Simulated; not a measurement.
# P (Cmce, 4 atoms in the cell): zone-centre modes under pressure, part 2 of 2

Wanted: Grüneisen parameters and pressure coefficients of the modes of P (Cmce, 4 atoms in the cell).

DFT PBE+D3(BJ), scalar-relativistic, plane waves, PAW; PAW set soft_1.

So far, highest optical mode at the zone centre (no LO-TO term) (cm⁻¹): step 5 (modes at rest) 462; step 7 (volume ratio 1.06) 462.

## Step 9: Modes of this member: 0.9 times the volume at rest

The zone-centre modes follow for 0.9 times the volume at rest.

Contents of input.yaml:

```yaml
crystal:
  lattice:
    - [1.6743173266, -4.9353100655, 0.0]
    - [1.6743173266, 4.9353100655, 0.0]
    - [0.0, 0.0, 3.8434527716]
  atoms:
    - { symbol: P, position: [0.8888793526, 0.1111206474, 0.0582883272] }
    - { symbol: P, position: [0.6111206474, 0.3888793526, 0.5582883272] }
    - { symbol: P, position: [0.1111206474, 0.8888793526, 0.9417116728] }
    - { symbol: P, position: [0.3888793526, 0.6111206474, 0.4417116728] }
kpoints:
  mp_grid: { grid: [16, 16, 12] }
hamiltonian:
  xc: pbe
  dispersion: d3bj
  pseudopotentials: { kind: paw, paw: { folder: soft_1 } }
scf:
  occupations: { method: methfessel_paxton, width: 0.2 }
output:
  eigenvalues: true
phonons:
  method: dfpt
```

On the command line:

```
dft run input.yaml --threads 4 --pin off --max-ram 16384MiB --backend cpu --events-out ev --progress --plain --runs-dir out
```

It took 36 s on 4 threads of Intel Xeon 6975P-C (Granite Rapids), shared host; peak memory 2.4 GiB.

This step gave:

```yaml
sum_rule_residual_before_enforcement: 2.56e-5 eV/Å²
highest_optical_mode_at_the_zone_centre_no_lo_to_term: 448.5 cm⁻¹
lowest_optical_zone_centre_mode: 44.82 cm⁻¹
```

Patterns of degenerate modes are one choice out of their space. Modes at Γ:

```
mode  frequency (cm⁻¹)  symmetry
   1               0.0  acoustic
   2               0.0  acoustic
   3               0.0  acoustic
   4              44.8       B1u
   5             171.3       B1g
   6             204.1       B3g
   7             374.1       B3g
   8             381.9        Ag
   9             396.2       B2g
  10             401.6        Au
  11             422.2        Ag
  12             448.5       B2u
```

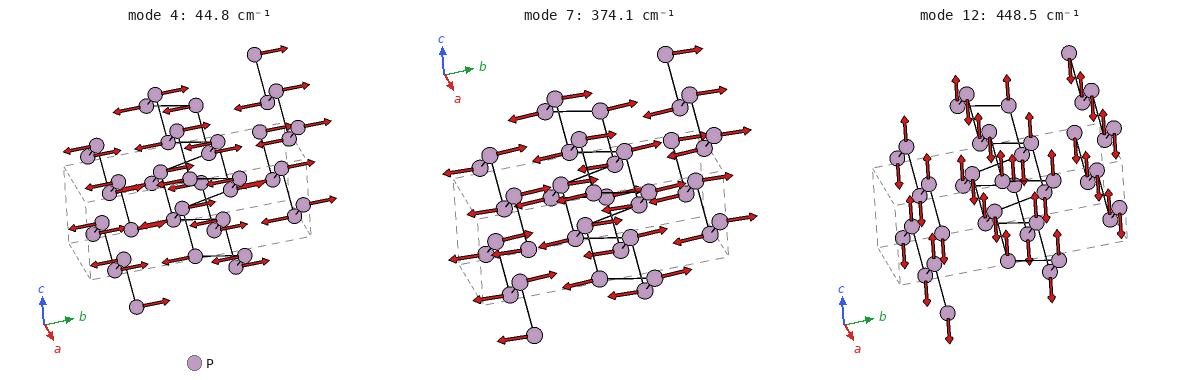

Displacement patterns of modes 4, 7 and 12 at Γ; arrows are exaggerated. 2×1×2 conventional cells are drawn. Some periodic images of atoms are drawn too.

The lowest optical mode is real, 44.8 cm⁻¹, and the highest lies at 448.5 cm⁻¹.

Between step 5 and this run (volume ratio 0.9) the value for the highest optical mode at the zone centre (no LO-TO term) moves from 462 cm⁻¹ to 449 cm⁻¹ (-3 %).

## Step 10: The series together

The members are set side by side, also those not shown above.

Each row is one cell with its response, relaxed at fixed volume as far as symmetry leaves anything free; energies are extrapolated to zero smearing, and E0 is that at rest; shape and atoms are relaxed in each cell where symmetry leaves them free; all runs use 16×16×12 k points and Methfessel-Paxton smearing of 0.2 eV. State of the crystal along the series:

```
volume ratio  V (Å³/atom)  pressure (GPa)  E - E0 (meV/atom)  first cell vector (Å)  third cell vector (Å)
         0.9        15.88           3.284              16.49                  5.212                  3.844
        0.92        16.23            2.42              10.23                  5.244                  3.907
        0.94        16.59            1.74              5.678                  5.271                  3.975
        0.96        16.94            1.15              2.522                  5.297                  4.045
        0.98        17.29          0.5759             0.6184                  5.326                  4.111
        0.99        17.47          0.2829             0.1487                  5.343                  4.139
           1        17.64         8.97e-4                  0                  5.362                  4.167
        1.02           18         -0.5184             0.5951                  5.401                  4.219
        1.04        18.35         -0.9663              2.245                  5.442                  4.267
        1.06         18.7           -1.35              4.806                  5.486                  4.313
```

Each mode is tracked from rest by its pattern, and modes that stay within 0.3 cm⁻¹ of each other stand once; shape and atoms are relaxed in each cell where symmetry leaves them free; all runs use 16×16×12 k points and Methfessel-Paxton smearing of 0.2 eV. Optical modes along the series:

```
V (Å³/atom)  mode 4 B1u (cm⁻¹)  mode 5 B1g (cm⁻¹)  mode 6 B3g (cm⁻¹)  mode 7 Ag (cm⁻¹)  mode 8 B3g (cm⁻¹)  mode 9 Au (cm⁻¹)  mode 10 B2g (cm⁻¹)  mode 11 Ag (cm⁻¹)  mode 12 B2u (cm⁻¹)
      15.88              44.82              171.3              204.1             381.9              374.1             401.6               396.2              422.2               448.5
      16.23              54.04              173.5              207.3             377.2              379.3             405.7               403.7              427.7               452.1
      16.59              64.72              175.8              210.6             373.1              386.4               410               411.4              435.5               455.9
      16.94              74.35                178              213.5             370.1              393.5             413.5                 417              441.8               459.1
      17.29              83.03              179.7              215.8             368.6              399.1             415.3               420.2              445.8               461.1
      17.47               86.3              180.4              216.5             367.1              400.8             415.6                 421                447               461.7
      17.64              89.12                181              217.1               365              402.4             415.7               421.5              447.7                 462
         18              93.95                182              218.1               360              405.1             415.4               421.9              448.3               462.2
      18.35              98.22              182.9              218.8             355.7              407.6               415                 422              448.5               462.2
       18.7                102              183.8              219.5             351.8              409.8             414.5               421.9              448.5               461.9
```

From cubic fits (parabolas where under five rows exist) of ln ω and P against ln V through the rows within about 4 % of rest: γ = −d ln ω / d ln V and dω/dP = γ ω / B. Slopes at rest:

```
       mode  fitted frequency at rest (cm⁻¹)  Grüneisen parameter γ  dω/dP (cm⁻¹/GPa)
 mode 4 B1u                             89.2                  -2.96             -9.57
 mode 5 B1g                              181                  -0.31             -2.06
 mode 6 B3g                            217.1                  -0.25             -1.96
  mode 7 Ag                            364.9                   0.62              8.19
 mode 8 B3g                            402.4                  -0.35             -5.14
  mode 9 Au                            415.7                      0              0.03
mode 10 B2g                            421.5                  -0.08             -1.26
 mode 11 Ag                            447.7                  -0.13             -2.04
mode 12 B2u                              462                  -0.05             -0.91
```

## Step 11: Outcome

```yaml
members: 10
highest_optical_mode_at_the_zone_centre_no_lo_to_term_at_rest: 462.0 cm⁻¹
bulk_modulus_at_rest: 27.6 GPa
mode_9_au_gamma: 0.00
mode_10_b2g_gamma: -0.08
mode_11_ag_gamma: -0.13
mode_12_b2u_gamma: -0.05
```

The series spans -1.3 to 3.3 GPa, and the slope at rest gives a bulk modulus of 28 GPa. Among the modes in the table of slopes γ runs from -2.96 (mode 4 B1u) to 0.62 (mode 7 Ag). A negative γ means that the mode softens under pressure. One k mesh and one cutoff serve the ground states and modes of all volumes. These are harmonic frequencies at zero temperature: anharmonic shifts, linewidths and thermal expansion are left out. With no gap, or one that is small against the smearing, the frequencies hang on the k mesh and the smearing, most of all near Kohn anomalies. In the phonons the program holds the C6 weights of the dispersion term fixed, leaving out their change with coordination. Only the zone centre was solved, so an instability at another wavevector cannot show here.

Calculation against experiment:

| quantity | measured | PBE+D3(BJ), PAW; PAW set soft_1 |
| --- | --- | --- |
| lattice constant a (Å) | 3.313 | 3.322 (+0.3 %) |
| lattice constant b (Å) | 10.473 | 10.197 (-2.6 %) |
| lattice constant c (Å) | 4.374 | 4.167 (-4.7 %) |
| Raman mode, A_g^1 (cm⁻¹) | 361 | 365 (+1.1 %) |
| Raman mode, A_g^2 (cm⁻¹) | 466 | 448 (-3.9 %) |

Measured values from arxiv:1511.02668 (2015) and pmc:6362402 (2019).

**Verdict.** The lattice constant a is off by +0.3 %: good agreement. The lattice constant b is off by -2.6 %: a clear miss. The lattice constant c is off by -4.7 %: a clear miss. The Raman mode is off by +1.1 %: good agreement. The Raman mode is off by -3.9 %: fair agreement. The grades are ours: good and fair within 0.7 and 1.5 % for the lattice constant a, 0.7 and 1.5 % for the lattice constant b, 0.8 and 2 % for the lattice constant c and 3 and 7 % for the Raman mode. 1 further measured lines are left out: they lack a usable label, or no computed mode of their label or degeneracy could be paired (by label, or within 15 % without labels). Zero-point motion and thermal expansion are not in the computed lattice constants and Raman mode.

[Logs are printed without paths, hosts, clocks, repeated set-up lines and the standing remarks that a program may print on its own settings, such as how far it seeks lower states.]

[Hosts, paths, dates, database ids (printed as entryN), source tags and the programs' standing remarks are cut or masked in the printed files.]
